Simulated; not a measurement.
# BaCo2P2 (I4/mmm): from the first guess to the electronic structure, part 2 of 2

Task: find the zero-pressure cell of BaCo2P2 (I4/mmm) and describe its electrons.

DFT r²SCAN, scalar-relativistic, plane waves, PAW (the target; the first runs use scalar-relativistic PBE).

### Step 4. Volume 17.850 Å³/atom, shape and atoms relaxed

Input file input.yaml:

```yaml
crystal:
  lattice:
    - [-1.9020594931, 1.9020594931, 6.1675232187]
    - [1.9020594931, -1.9020594931, 6.1675232187]
    - [1.9020594931, 1.9020594931, -6.1675232187]
  atoms:
    - { symbol: Ba, position: [0.0, 0.0, 0.0] }
    - { symbol: Co, position: [0.75, 0.25, 0.5], spin: 0.61 }
    - { symbol: Co, position: [0.25, 0.75, 0.5], spin: 0.61 }
    - { symbol: P, position: [0.6614895957, 0.6614895957, 0.0] }
    - { symbol: P, position: [0.3385104043, 0.3385104043, 0.0] }
basis:
  ecutwfc: 500
  ecutrho_ratio: 4
kpoints:
  mp_grid: { grid: [14, 14, 14] }
hamiltonian:
  xc: r2scan
scf:
  occupations: { method: gaussian, width: 0.05 }
output:
  forces: true
  stress: true
  eigenvalues: true
  populations: true
magnetization:
  spin_polarized: true
relax:
  f_tol: 0.01
  max_steps: 40
  cell: { stress_tol: 0.1, fix: [volume] }
```

The run is started by

```bash
$ dft run input.yaml --threads 4 --pin off --max-ram 10240MiB --backend cpu --events-out ev --progress --plain --runs-dir out
```

What it wrote, shortened:

```text
Warning: RAYON_NUM_THREADS=4 ignored (pool sized by the plan → 4); use --threads N
[...]
Pseudopotentials: kind: paw
Pseudopotential: Ba, paw, valence charge 10, recommended cutoff 500 eV (meta_gga), Ba.paw
Pseudopotential: Co, paw, valence charge 17, recommended cutoff 500 eV (meta_gga), Co.paw
Pseudopotential: P, paw, valence charge 5, recommended cutoff 500 eV (meta_gga), P.paw
Functional definition: r2SCAN
[...]
Crystal: 5 atoms, lattice volume = 89.252 Å³
Basis set: ecut = 500 eV, 2267 PW (Γ), FFT grids on a1+a3, a2+a3, a3, exchange–correlation on 120×120×200 points (64 copies of the dense FFT grid, shifted against one another)
Bands: 34, of which v1, the nominal top of the filled ones, is band 27 counted from 1 (26 counted from 0)
Symmetry: 16 space group operations
Space group: I4/mmm (ITA 139), of the structure as read, at distance tolerance 4.5e-5 Å
[...]
  F+E_penalty+E_count = -17750.20206759 eV   max|allowed force component| = 1.498e-4 eV/Å   (the final SCF, on the basis selected at the relaxed cell)
  cell:  # Å, volume = 89.2522 Å³
    - [-1.9026441509926626, 1.9026441509926626, 6.163733401140704]
    - [1.9026441509926626, -1.9026441509926626, 6.163733401140704]
    - [1.9026441509926626, 1.9026441509926626, -6.163733401140704]
  atoms:
    - { symbol: Ba, position: [7.031686036937427e-21, 7.031686036937427e-21, -6.110896206504561e-36] }
    - { symbol: Co, position: [0.75, 0.25000000000000006, 0.5] }
    - { symbol: Co, position: [0.25000000000000006, 0.75, 0.5] }
    - { symbol: P, position: [0.6612442281181588, 0.6612442281181588, 1.3259552979918832e-35] }
    - { symbol: P, position: [0.3387557718818414, 0.3387557718818414, 9.632749962312119e-36] }
--- Löwdin populations: 5 sites ---
  site symbol       q [e]    m [muB]
     0     Ba      8.3502    -0.0016
     1     Co     16.6421     0.5362
     2     Co     16.6421     0.5362
     3      P      5.6686     0.0262
     4      P      5.6686     0.0262
  spilling = 0.019046 (of n_electrons = 54.000000)
```

Run time: 5.3 min. Hardware: 4 threads of Arm Neoverse V1, shared host; peak memory 1.6 GiB.

The steps of the relaxation:

```csv
step,energy from step 1 (meV/atom),largest force component (eV/Å),pressure (GPa),volume (Å³/atom)
1,0.0,0.047,0.18,17.850
2,0.0,0.016,0.10,17.850
3,0.0,0.000,0.07,17.850
4,0.0,0.000,0.07,17.850
```

Step 1 is the start. Step 4 repeats the geometry before it on a plane-wave basis chosen anew for the final cell, which leaves the energy as it was.

Read off: volume 17.850 Å³/atom, pressure 0.07 GPa, metallic, moments in the atoms' spheres Co 0.56 μB.

### Step 5. Pressure against volume so far

```csv
step,level,mesh,relaxed,volume (Å³/atom),pressure (GPa)
2,PBE,8×8×8,all,17.922,0.16
3,r²SCAN,14×14×14,"shape, atoms",17.922,-0.27
4,r²SCAN,14×14×14,"shape, atoms",17.850,0.07
```

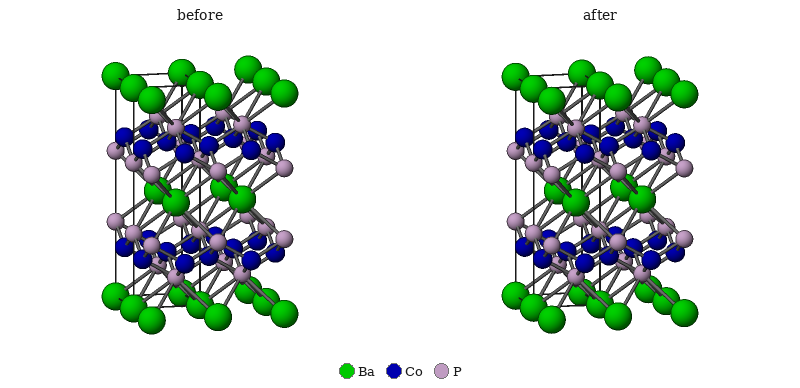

Before and after, drawn at the same scale. Drawn in the start's conventional cell.

The cell before and after:

| cell as typed | before | after | change |
| --- | --- | --- | --- |
| a (Å) | 6.764 | 6.725 | -0.6 % |
| b (Å) | 6.764 | 6.725 | -0.6 % |
| c (Å) | 6.764 | 6.725 | -0.6 % |
| α (°) | 147.32 | 147.13 | -0.19° |
| β (°) | 147.32 | 147.13 | -0.19° |
| γ (°) | 46.89 | 47.17 | +0.28° |
| volume (Å³/atom) | 17.976 | 17.850 | -0.7 % |
| shortest distance (Å) | 2.202 | 2.195 | -0.3 % |
| space group | I4/mmm | I4/mmm | same |

### Step 6. A single point with the electronic structure

Input file input.yaml:

```yaml
crystal:
  lattice:
    - [-1.902644151, 1.902644151, 6.1637334011]
    - [1.902644151, -1.902644151, 6.1637334011]
    - [1.902644151, 1.902644151, -6.1637334011]
  atoms:
    - { symbol: Ba, position: [0.0, 0.0, 0.0] }
    - { symbol: Co, position: [0.75, 0.25, 0.5], spin: 0.61 }
    - { symbol: Co, position: [0.25, 0.75, 0.5], spin: 0.61 }
    - { symbol: P, position: [0.6612442281, 0.6612442281, 0.0] }
    - { symbol: P, position: [0.3387557719, 0.3387557719, 0.0] }
basis:
  ecutwfc: 500
  ecutrho_ratio: 4
kpoints:
  mp_grid: { grid: [14, 14, 14] }
  band_path:
    path:
      - [[0.0, 0.0, 0.0], [0.0, 0.0, 0.5], [0.25, 0.25, 0.25], [0.0, 0.5, 0.0], [0.0, 0.0, 0.0], [0.5, 0.5, -0.5], [0.27382141, 0.72617859, -0.27382141]]
      - [[-0.27382141, 0.27382141, 0.27382141], [0.0, 0.0, 0.0]]
      - [[0.0, 0.0, 0.5], [-0.04764282, 0.04764282, 0.5]]
      - [[0.5, 0.5, -0.04764282], [0.5, 0.5, -0.5]]
    npoints: 14
hamiltonian:
  xc: r2scan
scf:
  occupations: { method: gaussian, width: 0.05 }
  n_extra_bands: 21
output:
  forces: true
  stress: true
  eigenvalues: true
  populations: true
  dos: { projected: true, de: 0.02, nscf_kmesh: { grid: [21, 21, 21] } }
  bader: true
magnetization:
  spin_polarized: true
checkpoint:
  read: start.run
  write: ck
  compress: false
  write_wavefunctions: false
  write_every: 100000
```

start.run is the folder with the converged state of an earlier run on this cell.

The run is started by

```bash
$ dft run input.yaml --threads 4 --pin off --max-ram 10240MiB --backend cpu --events-out ev --progress --plain --runs-dir out
```

What it wrote:

```text
Warning: RAYON_NUM_THREADS=4 ignored (pool sized by the plan → 4); use --threads N
basis.fft_grid_basis auto: the FFT boxes are laid along the combinations [[1, 0, 1], [0, 1, 1], [0, 0, 1]] of the cell's own vectors, 3.805, 3.805 and 6.725 Å long. The dense box has 30×30×50 points. Along the cell's own vectors, as sized, it would have 50×50×50, 2.78 times as many. Of the 16 symmetry operations that the crystal satisfies within crystal.symmetry.tolerance (time reversal apart; of a slab, those that keep its plane) the dense box along the cell's own vectors carries 16, and the one as laid loses 12 of those. basis.fft_grid_basis: typed keeps the cell's own vectors: state it where this run's energies or levels are differenced outside the engine with another run's, or held beside a run that keeps those vectors.
scf.n_extra_bands = 21 over 27 filled bands (N_el = 54.0): the run solves 48 bands
[... 11 set-up lines as earlier in the session ...]
Crystal: 5 atoms, lattice volume = 89.252 Å³
Basis set: ecut = 500 eV, 2267 PW (Γ), FFT grids on a1+a3, a2+a3, a3, exchange–correlation on 120×120×200 points (64 copies of the dense FFT grid, shifted against one another)
Bands: 48, of which v1, the nominal top of the filled ones, is band 27 counted from 1 (26 counted from 0)
[... 2 set-up lines as earlier in the session ...]
Magnetic group: BNS 139.531 (UNI 1191), of the structure as read, at distance tolerance 4.5e-5 Å
k-points: 244 of 2744
[... 10 set-up lines as earlier in the session ...]
Initial density: read from a saved state, or passed on in memory by an earlier SCF of this step, an earlier step, the calling program or the single point that the run made first
Stability of the state it starts from, as read at its close in the collinear treatment: not read, because the mixer in use, unlike msr1, does not test its closes by its own steps (another_mixer); its run was given moments
Starting moments: Σ|m| = 1.22 μB on 2 of 5 sites; this step starts from the density that it was given
[... 2 set-up lines as earlier in the session ...]
iter 1 solved again at ethr=2.26e-6 eV; its pass at ethr=3.10e-3 eV (dr2=1.22e-3 eV) is discarded
SCF iter   1: F=—  HF=-17750.202066 eV  |F-HF|=—  |Δ(HF+E_count)|=         —  Δρ=1.77e-6 (↑1.34e-6 ↓1.77e-6)  dr2=4.62e-9  dr2_τ=1.71e-10  dr2_m=1.54e-10  M=1.051 μB ∫|m|=1.272 μB  β_m=1.20  ethr=2.26e-6  ⟨swp⟩=3.9  Hψ=204666  notcnv=0
eigensolver tolerance schedule: the retry pair's looser diagonalisation over-reported the residual by 263775.65 of it (diagonalisation noise at an unbounded share of the residual, at the tolerance the schedule requests for it); recorded, not acted on — ethr = c·dr2/N_el stays at c = 1.0e-1
preconditioner: auto → Kerker (q_TF=auto, 2.509 Å⁻¹)  [metal: Δε(μ)=0.002 eV  Ē_g=12.015 eV  σ=0.050 eV  W_gap=0.02  n_scr=24 (ndim 8)  ℏωp=23.6 eV  f_vac=0.000  D(μ)=2.10/eV (n_scr^D=12)]
spin=Collinear: Kerker preconditioning applied to the charge; magnetization (m = ρ↑ − ρ↓) channel mixes plain (no charge-response kernel on spin).
SCF iter   2: F=—  HF=-17750.202068 eV  |F-HF|=—  |Δ(HF+E_count)|=   2.04e-6  Δρ=1.10e-6 (↑7.04e-7 ↓1.10e-6)  dr2=1.22e-9  dr2_τ=2.28e-10  dr2_m=1.48e-10  M=1.051 μB ∫|m|=1.272 μB  β_m=1.20  ethr=8.56e-12  ⟨swp⟩=9.5  Hψ=128506  notcnv=0  κ⁻¹=1.0e0(r=1)
SCF iter   3: F=-17750.202068 eV  HF=-17750.202068 eV  |F-HF|=6.91e-11  |Δ(HF+E_count)|=  1.06e-10  Δρ=3.40e-7 (↑2.47e-7 ↓3.40e-7)  dr2=2.03e-10  dr2_τ=2.25e-11  dr2_m=1.65e-11  M=1.051 μB ∫|m|=1.272 μB  ethr=2.26e-12  ⟨swp⟩=1.2  Hψ=57336  notcnv=0
SCF 1 converged in 3 iterations: F = -17750.202068 eV  dr2 = 2.03e-10
this state was not tested for a lower state beside it, because the mixer in use, unlike msr1, does not test its closes by its own steps (another_mixer; see scf.mixing.algorithm and scf.lower_state_search)
NSCF: frozen V_eff on 130 k-points
NSCF: frozen V_eff on 726 k-points
SCF converged after 3 iterations
Magnetization: 1.0515 μB (27.5257 up, 26.4743 down)
Absolute magnetization: 1.2729 μB (∫|ρ↑−ρ↓|, with the PAW one-centre terms)
Spin contamination: 0.0587 ħ² per cell (⟨S²⟩ above its minimum at these occupations)
Per-site moments (μB) at R_I (Å): [(0.00047130077606275146, 1.3799460774954218), (0.5554011404659402, 0.9053584362519329), (0.5554011404659402, 0.9053584362519329), (0.0010657448484845179, 0.9053584362519329), (0.001065744848484472, 0.9053584362519329)]
Free energy (F): -17750.202068 eV
Harris-Foulkes:  -17750.202068 eV  (|F-HF|=6.91e-11)
Internal energy: -17750.199443 eV  (E = F + TS)
E sigma→0 (E₀):  -17750.200755 eV
Entropy (-TS):   -0.002624 eV (-0.525 meV/atom)
Fermi energy:    12.446731 eV
--- Per-component energies (eV) ---
  E_band       = -712.464587
  E_kinetic    = 1231.121688
  E_local      = -10138.495096  (includes V_loc(G=0)·N_el)
  E_nonlocal   = 1038.826631
  E_hartree    = 4466.362580
  E_xc         = -593.895346
  E_vxc        = -744.628816  (∫ρ·V_xc dr)
  E_paw        = -9455.349542  (= ΣΔE_a)
  E_vpaw       = -1074.880499  (= ΣTr[D̂ρ^β])
  E_aug_tail   = 0.000072  (compensation charges beyond the density's cutoff)
  E_vtau       = 42.867023  (kinetic-family band-sum trace: ∫τ·v_τ [+ j·A + Jᵃ·Aᵃ] dr)
  E_ewald      = -4298.068749
  E_core_change = -0.701681  (= ΣΔE_core)
  E_smearing   = -0.002624  (= −TS)
  E_closure    = 0.000000  (closes the sum)
  Σ components = -17750.202068   (vs F -17750.202068, Δ=0.00e0)
--- Forces (eV/Å), atoms counted from 1 ---
  atom   1  Ba    -0.00000000     0.00000000     0.00000000
  atom   2  Co    -0.00000000    -0.00000000     0.00000000
  atom   3  Co     0.00000000     0.00000000     0.00000000
  atom   4  P      0.00000000    -0.00000000    -0.00015785
  atom   5  P      0.00000000    -0.00000000     0.00015785
  max |Σ_I F_I| component: 5.20e-18 eV/Å
--- Stress (GPa, compression-positive) ---
        0.066428      -0.000000       0.000000
       -0.000000       0.066428      -0.000000
       -0.000000       0.000000       0.064309
  P = ⅓ Tr σ = 0.0657 GPa (0.657 kbar)
--- Band table (eV; the first three rows and the last of 488) ---
  k-point 0 ↑: bands = ["-86.5445", "-86.5313", "-48.5878", "-48.5878", "-48.5138", "-48.5138", "-48.0928", "-48.0766", "-16.6418", "-1.8116", "-1.1111", "-1.1111", "-0.8454", "1.7428", "6.7557", "7.8553", "8.0718", "8.0718", "8.3959", "8.6493", "8.6493", "10.5608", "10.8150", "11.0577", "11.2808", "11.5470", "11.5470", "12.8692", "14.9049", "14.9049", "15.1812", "16.2039", "16.2943", "16.9603", "17.1337", "17.7213", "17.7213", "18.4520", "20.0014", "20.0014", "20.1179", "20.3682", "20.6208", "20.6208", "20.7252", "20.8315", "22.2001", "22.2001"]
  k-point 1 ↑: bands = ["-86.5441", "-86.5317", "-48.5883", "-48.5838", "-48.5179", "-48.5134", "-48.0924", "-48.0770", "-16.6317", "-1.7755", "-1.3007", "-1.1596", "-0.6238", "1.6983", "6.8716", "7.8849", "7.9142", "8.1031", "8.4391", "8.5001", "8.6852", "10.5344", "10.8562", "10.9987", "11.1013", "11.4402", "11.6740", "12.9286", "14.4855", "14.9599", "15.0364", "16.2481", "16.6564", "17.0647", "17.3042", "17.6079", "18.3391", "18.3600", "19.7169", "19.9215", "20.0346", "20.3465", "20.3602", "20.6692", "20.7888", "20.8766", "22.1194", "22.3275"]
  k-point 2 ↑: bands = ["-86.5432", "-86.5326", "-48.5896", "-48.5726", "-48.5295", "-48.5124", "-48.0913", "-48.0781", "-16.6034", "-1.6757", "-1.5501", "-1.2922", "-0.2670", "1.5862", "7.0748", "7.6951", "7.9054", "7.9876", "8.1925", "8.6768", "8.7437", "10.4452", "10.8498", "10.8869", "10.9202", "11.1771", "11.7828", "13.0040", "13.8244", "14.6819", "15.1923", "16.3137", "17.2225", "17.3442", "17.4030", "17.7325", "18.2051", "18.5465", "19.5850", "19.7168", "19.9721", "20.2362", "20.5557", "20.7022", "20.9353", "21.3769", "22.1481", "22.1942"]
  k-point 243 ↓: bands = ["-85.6563", "-85.6425", "-47.5994", "-47.5994", "-47.5210", "-47.5210", "-47.4568", "-47.4395", "-16.6412", "-2.2777", "-1.1069", "-1.1069", "0.1719", "1.1252", "7.0162", "7.9924", "8.1627", "8.1627", "8.8446", "8.8446", "9.6773", "10.9798", "11.3186", "11.7908", "12.0903", "12.0903", "12.5637", "13.1098", "13.5264", "14.8388", "14.8388", "16.0762", "16.7954", "18.3270", "18.4118", "18.4242", "18.4242", "18.7585", "18.7585", "18.8315", "19.6890", "20.4616", "20.6211", "20.7633", "20.7633", "21.6439", "21.9470", "21.9470"]
--- Löwdin populations: 5 sites ---
  site symbol       q [e]    m [muB]
     0     Ba      8.3502    -0.0016
     1     Co     16.6421     0.5362
     2     Co     16.6421     0.5362
     3      P      5.6686     0.0262
     4      P      5.6686     0.0262
  spilling = 0.019046 (of n_electrons = 54.000000)
--- Bader charges: 5 sites ---
  site symbol  charge [e]  shift [e]    m [muB]
     0     Ba      1.3034     0.0000    -0.0007
     1     Co      0.1484     0.0100     0.5444
     2     Co      0.1485     0.0100     0.5444
     3      P     -0.8002     0.0100    -0.0184
     4      P     -0.8002     0.0100    -0.0184
  estimated error of the sums over rays = 5.2e-4 e
```

Run time: 3.6 min. Hardware: 4 threads of Arm Neoverse V1, shared host; peak memory 3.3 GiB.

Result: volume 17.850 Å³/atom, pressure 0.07 GPa, metallic, moments in the atoms' spheres Co 0.56 μB.

Band energies at the corners of the path (eV from the Fermi level), the three nearest on each side:

```csv
point,filled,empty
Γ ↑,-1.17 -0.90 -0.90,0.42 2.46 2.46
X ↑,-0.99 -0.65 -0.57,3.53 3.79 5.22
P ↑,-1.38 -0.59 -0.59,4.13 4.24 4.56
N ↑,-2.25 -1.65 -1.61,0.53 0.75 0.89
M ↑,-0.73 -0.65 -0.43,0.83 2.11 2.11
S ↑,-2.21 -1.79 -1.41,0.39 0.66 1.37
S0 ↑,-2.21 -1.79 -1.41,0.39 0.66 1.37
R ↑,-0.98 -0.58 -0.57,3.65 3.91 5.22
G ↑,-0.98 -0.58 -0.57,3.65 3.91 5.22
Γ ↓,-1.09 -0.51 -0.51,0.43 0.66 2.73
X ↓,-1.06 -1.06 -0.85,0.72 0.85 3.68
P ↓,-1.19 -1.06 -1.06,0.80 0.80 4.21
N ↓,-1.67 -1.14 -1.11,0.80 1.12 1.26
M ↓,-0.66 -0.36 -0.36,0.12 0.66 1.08
S ↓,-1.49 -1.29 -0.87,0.63 1.23 1.67
S0 ↓,-1.49 -1.29 -0.87,0.63 1.23 1.67
R ↓,-1.07 -1.00 -0.84,0.74 0.85 3.79
G ↓,-1.07 -1.00 -0.84,0.74 0.85 3.79
```

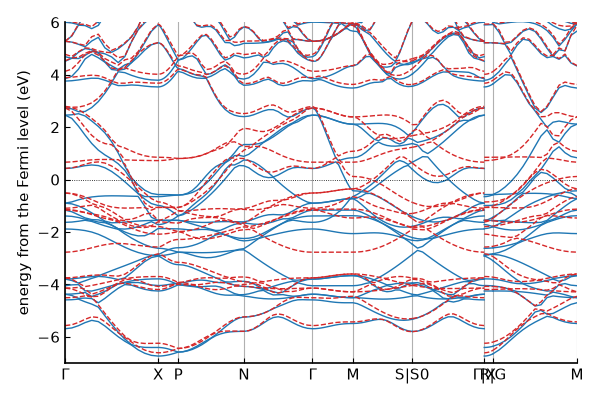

Bands along the path; spin up solid blue, spin down dashed red. Levels are joined in order of energy over 14 intervals a leg, so crossings can look like kinks. Deeper bands lie below the window.

States per cell in windows of 1 eV (zero at the Fermi level), total and by projection:

```csv
from,to,up,down,Co 3d,P 3p
-7,-6,0.39,0.27,0.15,0.36
-6,-5,1.40,1.47,0.64,1.63
-5,-4,2.59,1.82,1.81,2.28
-4,-3,2.30,2.44,2.18,2.31
-3,-2,1.86,1.13,2.68,0.09
-2,-1,3.37,3.77,6.23,0.41
-1,0,1.52,1.55,2.09,0.63
0,1,1.59,1.70,1.59,0.89
1,2,0.91,1.62,1.05,0.88
2,3,0.73,0.84,0.35,0.45
3,4,0.94,0.83,0.15,0.12
4,5,2.13,2.12,0.22,0.16
5,6,2.06,2.16,0.18,0.31
```

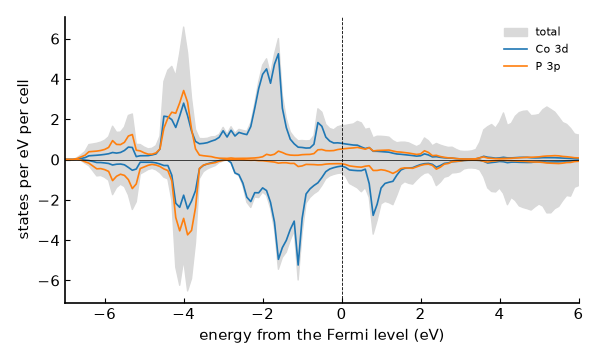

Total and projected density of states, spin up above the axis and spin down below, in bins of 0.1 eV; the range shown is -7 to 6 eV.

The projection uses the shells of the potentials' files: it has no valence p orbitals on Ba, Co, nor d on Ba, so such weight is missing from the shares.

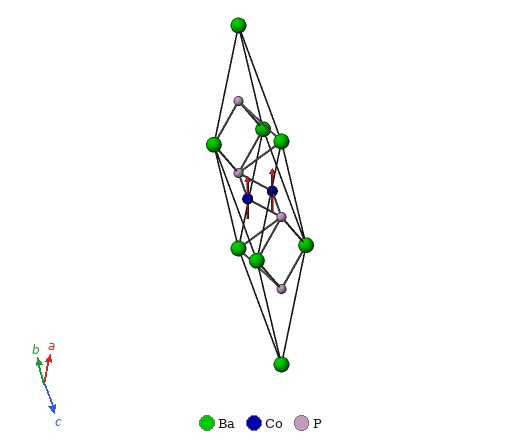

Spin moments on the atoms; the longest arrow is 0.56 μB, and the direction is arbitrary without spin–orbit coupling.

### Step 7. Summary of results

What follows sums up all 2 parts. Changes of volume or cell count from the first structure of part 1.

| quantity | value |
| --- | --- |
| space group | I4/mmm (No. 139) |
| conventional cell | a = 3.805 Å, b = 3.805 Å, c = 12.327 Å, α = 90.00°, β = 90.00°, γ = 90.00° |
| volume | 17.850 Å³/atom |
| pressure | 0.07 GPa |
| gap | none (metal) |
| states at the Fermi level | 2.3 per eV per cell |
| spin moments in spheres | Co 0.56 μB |
| Bader charges | Ba +1.30; Co +0.15; P -0.80 e |

In words: Over the 3 runs shown the cell moved from 17.98 to 17.85 Å³/atom, a change of -0.7 %, where the pressure is zero within 0.07 GPa. Only this one magnetic order is considered here. Bands cross the Fermi level, so it is a metal at this level; the largest share of the states at the Fermi level is Co 3d (57 % of the projected weight, then P 3p with 36 %). Ba gives up the most charge, +1.30 e by Bader's partition. Measured lattice constant a of BaCo2P2: 3.8057 Å (powder; “EuCo2P2: A Model Molecular-Field Helical Heisenberg Antiferromagnet”, 2016, arxiv:1607.00247). This calculation gives 3.805 Å (0.0 %). The calculation is for 0 K without zero-point motion. A measured lattice constant c of BaCo2P2 is 12.4115 Å (powder; “EuCo2P2: A Model Molecular-Field Helical Heisenberg Antiferromagnet”, 2016, arxiv:1607.00247); the calculated 12.327 Å misses it by -0.7 %.
